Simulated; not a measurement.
# H₃O+ (singlet): from Hartree-Fock to the top rungs at distance O1–H4 = 1.095 Å, 6-31G, part 2 of 2

Gaussian basis; 6-31G, core rule «outside noble gas», up to 1 orbitals frozen.

## 9. CASSCF and MRCISD+Q, 2 electrons in 2 orbitals

in.yaml

```yaml
crystal:
  periodic: [false, false, false]
  atoms:
    - {symbol: O, position_ang: [0.003068, 0.005095, -0.043593]}
    - {symbol: H, position_ang: [0.943942, 0.019369, 0.223635]}
    - {symbol: H, position_ang: [-0.480634, 0.814621, 0.216330]}
    - {symbol: H, position_ang: [-0.512008, -0.914872, 0.252011]}
basis:
  gaussian: {orbitals: 6-31G}
total_charge: 1
correlation: {method: fic_mrcisd_q, electrons: outside_noble_gas, active_space: {window: {electrons: 2, orbitals: 2}}}
```

On the command line:

```console
$ dft run in.yaml --threads 1 --pin off --events-out ev --progress --plain --max-ram 2393MiB
```

Log:

```text
Functional definition: HF
  name "HF"
  cite "Fock, Z. Phys. 61, 126 (1930) doi:10.1007/BF01340294"
  parent pbe
  exchange = exact_x
  correlation = 0
171 factors; integrals over basis functions are off by at most 2.6e-4 eV
mean field evaluation 1: about -2069.8763 eV, gradient 5.5e1 eV
mean field evaluation 2: about -2069.8752 eV, gradient 5.5e1 eV
mean field evaluation 4: about -2075.0605 eV, gradient 1.3e0 eV
mean field evaluation 8: about -2075.0687 eV, gradient 2.7e-3 eV
mean field -2075.06871917 eV, -76.2573688973 hartree, gradient 2.8e-6 eV, S^2 0.000000; 0 other end points of the search recorded, 0 dependent functions left out
reference -2075.06871917 eV, -76.2573688973 hartree; 5, 5 occupied and 10, 10 virtual orbitals, 171 factors
state -2075.69039354 eV, -76.2802150092 hartree
contracted CI cycle   1: correlation 0.00000000 eV, 0.0000000000 hartree, residual 1.74e1 eV
contracted CI cycle   2: correlation -2.97504938 eV, -0.1093310482 hartree, residual 3.20e0 eV
contracted CI cycle   3: correlation -3.11054342 eV, -0.1143103624 hartree, residual 7.83e-1 eV
contracted CI cycle   4: correlation -3.11863088 eV, -0.1146075709 hartree, residual 1.72e-1 eV
contracted CI cycle   5: correlation -3.11903672 eV, -0.1146224854 hartree, residual 4.62e-2 eV
contracted CI cycle   6: correlation -3.11906836 eV, -0.1146236482 hartree, residual 1.48e-2 eV
contracted CI cycle   7: correlation -3.11907197 eV, -0.1146237808 hartree, residual 5.38e-3 eV
contracted CI cycle   8: correlation -3.11907248 eV, -0.1146237995 hartree, residual 1.93e-3 eV
contracted CI cycle   9: correlation -3.11907255 eV, -0.1146238020 hartree, residual 7.02e-4 eV
state -2075.69039354 eV, -76.2802150092 hartree; corrected -2078.92132609 eV, -76.3989495903 hartree
Total energy: -2078.92132609 eV, -76.3989495903 hartree
```

It took 0.21 s on 1 thread of Arm Neoverse V1, shared host.

From the report: 4 determinants; active occupations 1.98, 0.02.

## 10. CASSCF and NEVPT2, 2 electrons in 2 orbitals

in.yaml, as its differences from that of step 9:

```diff
@@ -10,2 +10,2 @@
 total_charge: 1
-correlation: {method: fic_mrcisd_q, electrons: outside_noble_gas, active_space: {window: {electrons: 2, orbitals: 2}}}
+correlation: {method: sc_nevpt2, electrons: outside_noble_gas, active_space: {window: {electrons: 2, orbitals: 2}}}
```

The command is unchanged.

Log:

```text
Functional definition: HF
  name "HF"
  cite "Fock, Z. Phys. 61, 126 (1930) doi:10.1007/BF01340294"
  parent pbe
  exchange = exact_x
  correlation = 0
171 factors; integrals over basis functions are off by at most 2.6e-4 eV
mean field evaluation 1: about -2069.8763 eV, gradient 5.5e1 eV
mean field evaluation 2: about -2069.8752 eV, gradient 5.5e1 eV
mean field evaluation 4: about -2075.0605 eV, gradient 1.3e0 eV
mean field evaluation 8: about -2075.0687 eV, gradient 2.7e-3 eV
mean field -2075.06871917 eV, -76.2573688973 hartree, gradient 2.8e-6 eV, S^2 0.000000; 0 other end points of the search recorded, 0 dependent functions left out
reference -2075.06871917 eV, -76.2573688973 hartree; 5, 5 occupied and 10, 10 virtual orbitals, 171 factors
state -2075.69039354 eV, -76.2802150092 hartree
state -2075.69039354 eV, -76.2802150092 hartree; corrected -2078.79425968 eV, -76.3942799859 hartree
Total energy: -2078.79425968 eV, -76.3942799859 hartree
```

Wall time 0.09 s (1 thread of Arm Neoverse V1, shared host).

From the report: 4 determinants; active occupations 1.98, 0.02.

## 11. CASSCF and MRCISD+Q, 8 electrons in 7 orbitals

in.yaml, as its differences from that of step 10:

```diff
@@ -10,2 +10,2 @@
 total_charge: 1
-correlation: {method: sc_nevpt2, electrons: outside_noble_gas, active_space: {window: {electrons: 2, orbitals: 2}}}
+correlation: {method: fic_mrcisd_q, electrons: outside_noble_gas, active_space: {window: {electrons: 8, orbitals: 7}, shells: [{species: H, l: s, shell: 1}, {species: O, l: s, shell: 2}, {species: O, l: p, shell: 2}]}}
```

Launched as before.

Log:

```text
Functional definition: HF
  name "HF"
  cite "Fock, Z. Phys. 61, 126 (1930) doi:10.1007/BF01340294"
  parent pbe
  exchange = exact_x
  correlation = 0
280 factors; integrals over basis functions are off by at most 2.4e-8 eV
mean field evaluation 1: about -2069.8763 eV, gradient 5.5e1 eV
mean field evaluation 2: about -2069.8751 eV, gradient 5.5e1 eV
mean field evaluation 4: about -2075.0605 eV, gradient 1.3e0 eV
mean field evaluation 8: about -2075.0687 eV, gradient 2.7e-3 eV
mean field -2075.06871615 eV, -76.2573687863 hartree, gradient 2.8e-6 eV, S^2 0.000000; 0 other end points of the search recorded, 0 dependent functions left out
reference -2075.06871615 eV, -76.2573687863 hartree; 5, 5 occupied and 10, 10 virtual orbitals, 280 factors
state -2077.55466626 eV, -76.3487257678 hartree
contracted CI cycle   1: correlation 0.00000000 eV, 0.0000000000 hartree, residual 1.12e1 eV
contracted CI cycle   2: correlation -1.31515338 eV, -0.0483309953 hartree, residual 2.29e0 eV
contracted CI cycle   3: correlation -1.36967783 eV, -0.0503347317 hartree, residual 4.96e-1 eV
contracted CI cycle   4: correlation -1.37202734 eV, -0.0504210748 hartree, residual 1.06e-1 eV
contracted CI cycle   5: correlation -1.37215321 eV, -0.0504257004 hartree, residual 2.79e-2 eV
contracted CI cycle   6: correlation -1.37216169 eV, -0.0504260121 hartree, residual 7.43e-3 eV
contracted CI cycle   7: correlation -1.37216229 eV, -0.0504260341 hartree, residual 1.64e-3 eV
contracted CI cycle   8: correlation -1.37216232 eV, -0.0504260351 hartree, residual 3.07e-4 eV
state -2077.55466626 eV, -76.3487257678 hartree; corrected -2078.94905176 eV, -76.3999684899 hartree
Total energy: -2078.94905176 eV, -76.3999684899 hartree
Checks for a lower state left out: starts, orbital_swaps
```

It took 0.96 s on 1 thread of Arm Neoverse V1, shared host.

From the report: 625 determinants; active occupations 2.00, 1.98, 1.98, 1.97, 0.03, 0.02, 0.02.

## 12. CASSCF and NEVPT2, 8 electrons in 7 orbitals

in.yaml

```yaml
crystal:
  periodic: [false, false, false]
  atoms:
    - {symbol: O, position_ang: [0.003068, 0.005095, -0.043593]}
    - {symbol: H, position_ang: [0.943942, 0.019369, 0.223635]}
    - {symbol: H, position_ang: [-0.480634, 0.814621, 0.216330]}
    - {symbol: H, position_ang: [-0.512008, -0.914872, 0.252011]}
basis:
  gaussian: {orbitals: 6-31G}
total_charge: 1
correlation: {method: sc_nevpt2, electrons: outside_noble_gas, active_space: {window: {electrons: 8, orbitals: 7}, shells: [{species: H, l: s, shell: 1}, {species: O, l: s, shell: 2}, {species: O, l: p, shell: 2}]}}
```

The command is unchanged.

Log:

```text
Functional definition: HF
  name "HF"
  cite "Fock, Z. Phys. 61, 126 (1930) doi:10.1007/BF01340294"
  parent pbe
  exchange = exact_x
  correlation = 0
280 factors; integrals over basis functions are off by at most 2.4e-8 eV
mean field evaluation 1: about -2069.8763 eV, gradient 5.5e1 eV
mean field evaluation 2: about -2069.8751 eV, gradient 5.5e1 eV
mean field evaluation 4: about -2075.0605 eV, gradient 1.3e0 eV
mean field evaluation 8: about -2075.0687 eV, gradient 2.7e-3 eV
mean field -2075.06871615 eV, -76.2573687863 hartree, gradient 2.8e-6 eV, S^2 0.000000; 0 other end points of the search recorded, 0 dependent functions left out
reference -2075.06871615 eV, -76.2573687863 hartree; 5, 5 occupied and 10, 10 virtual orbitals, 280 factors
state -2077.55466626 eV, -76.3487257678 hartree
state -2077.55466626 eV, -76.3487257678 hartree; corrected -2078.71365796 eV, -76.3913179271 hartree
Total energy: -2078.71365796 eV, -76.3913179271 hartree
Checks for a lower state left out: starts, orbital_swaps
```

Wall time 0.54 s (1 thread of Arm Neoverse V1, shared host).

From the report: 625 determinants; active occupations 2.00, 1.98, 1.98, 1.97, 0.03, 0.02, 0.02.

## 13. Full CI

in.yaml, as its differences from that of step 12:

```diff
@@ -10,2 +10,2 @@
 total_charge: 1
-correlation: {method: sc_nevpt2, electrons: outside_noble_gas, active_space: {window: {electrons: 8, orbitals: 7}, shells: [{species: H, l: s, shell: 1}, {species: O, l: s, shell: 2}, {species: O, l: p, shell: 2}]}}
+correlation: {method: fci, electrons: outside_noble_gas}
```

Launched as before.

Log:

```text
Functional definition: HF
  name "HF"
  cite "Fock, Z. Phys. 61, 126 (1930) doi:10.1007/BF01340294"
  parent pbe
  exchange = exact_x
  correlation = 0
280 factors; integrals over basis functions are off by at most 2.4e-8 eV
mean field evaluation 1: about -2069.8763 eV, gradient 5.5e1 eV
mean field evaluation 2: about -2069.8751 eV, gradient 5.5e1 eV
mean field evaluation 4: about -2075.0605 eV, gradient 1.3e0 eV
mean field evaluation 8: about -2075.0687 eV, gradient 2.7e-3 eV
mean field -2075.06871615 eV, -76.2573687863 hartree, gradient 2.8e-6 eV, S^2 0.000000; 0 other end points of the search recorded, 0 dependent functions left out
1 core orbitals not correlated: weight in the atoms' cores, before any rotation towards them, 1.000 or more for the frozen orbitals, at most 0.000 for the correlated occupied ones
reference -2075.06871615 eV, -76.2573687863 hartree; 4, 4 occupied and 10, 10 virtual orbitals, 280 factors
state -2078.95631249 eV, -76.4002353167 hartree
Total energy: -2078.95631249 eV, -76.4002353167 hartree
```

Run time: 1.4 s. Hardware: 1 thread of Arm Neoverse V1, shared host.

From the report: 501,761 determinants, symmetry A'.

## 14. How many determinants matter

Natural occupations of the FCI state about the gap (report; correlated orbitals 1 to 10): 1.987, 1.978, 1.972, 1.967, 0.029, 0.024, 0.022, 0.014, 0.003, 0.002. The count of effectively unpaired electrons, Σ n²(2 − n)², is 0.02; a single determinant of this spin has 0.

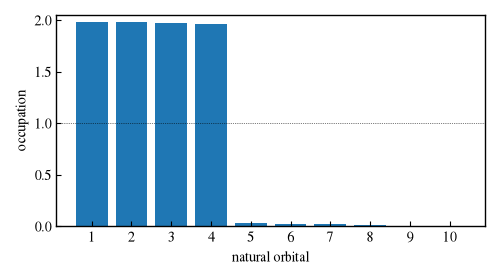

Natural occupations of the FCI state.

## 15. Misses and costs

The yardstick is full CI for this spin, exact in this basis with these frozen cores. Rows without a time come out of other runs: HF, MP2 and CCSD of CCSD(T), CCSDT of CCSDT(Q), CASSCF and MRCISD of the multireference runs.

Differences are taken before rounding.

```csv
method,energy from the lowest RHF (meV),from FCI (meV),time
RHF,0.0,+3887.6,
RMP2,-3627.3,+260.3,
CISD,-3686.0,+201.6,0.18 s
RCCSD,-3840.7,+46.9,
RCCSD(T),-3872.4,+15.2,0.12 s
BCCD(T),-3872.4,+15.2,0.15 s
RCCSDT,-3875.5,+12.1,
CISDTQ,-3882.2,+5.4,0.45 s
RCCSDT(Q),-3888.1,-0.5,0.36 s
RCCSDTQ,-3887.3,+0.3,1.5 s
CASSCF pair,-621.7,+3265.9,
NEVPT2 pair,-3725.5,+162.1,0.09 s
MRCISD pair,-3740.7,+146.8,
MRCISD+Q pair,-3852.6,+35.0,0.21 s
CASSCF valence,-2485.9,+1401.6,
NEVPT2 valence,-3644.9,+242.7,0.54 s
MRCISD valence,-3858.1,+29.5,
MRCISD+Q valence,-3880.3,+7.3,0.96 s
FCI,-3887.6,0,1.4 s
```

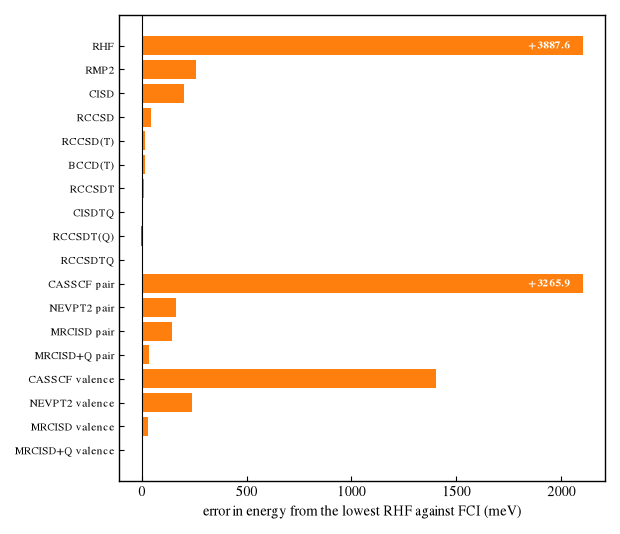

Error of each method against FCI. Bars with a number in them are cut short.

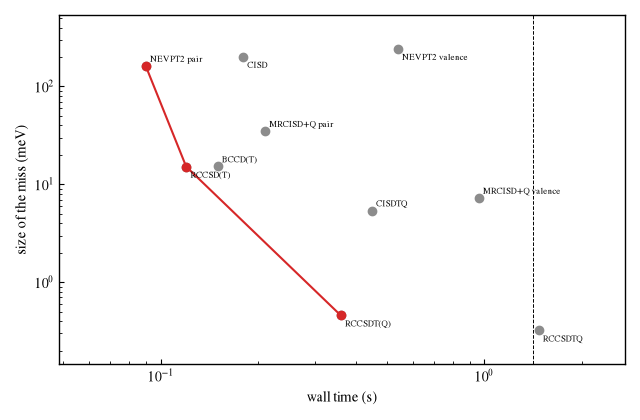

Miss against cost. Red marks the levels that no quicker level drawn beats (of those quicker than the yardstick), and the dashed line is the time of FCI. Times are from a shared host. Runs this short are mostly start-up, so their order is noise.

## 16. Outcome

What follows sums up all 2 parts.

| quantity | value |
| --- | --- |
| FCI below the RHF energy | -3.8876 eV |
| RMP2 from FCI | +260.3 meV |
| RCCSD from FCI | +46.9 meV |
| RCCSD(T) from FCI | +15.2 meV |
| RCCSDT(Q) from FCI | -0.5 meV |
| NEVPT2 pair from FCI | +162.1 meV |
| MRCISD+Q pair from FCI | +35.0 meV |
| NEVPT2 valence from FCI | +242.7 meV |
| levels within 1 kcal/mol (43 meV) | RCCSD(T), BCCD(T), RCCSDT, CISDTQ, RCCSDT(Q), RCCSDTQ, MRCISD+Q pair, MRCISD valence, MRCISD+Q valence |
| T1 diagnostic | 0.008 |
| effectively unpaired electrons | 0.02 |

**Reading.** RCCSD(T) misses by +15.2 meV, 0.4 % of the correlation energy. One determinant dominates. Of the multireference levels listed MRCISD+Q valence comes nearest in total energy (+7.3 meV), which doesn't show that its space is the better one. These misses are within one basis, not against nature.
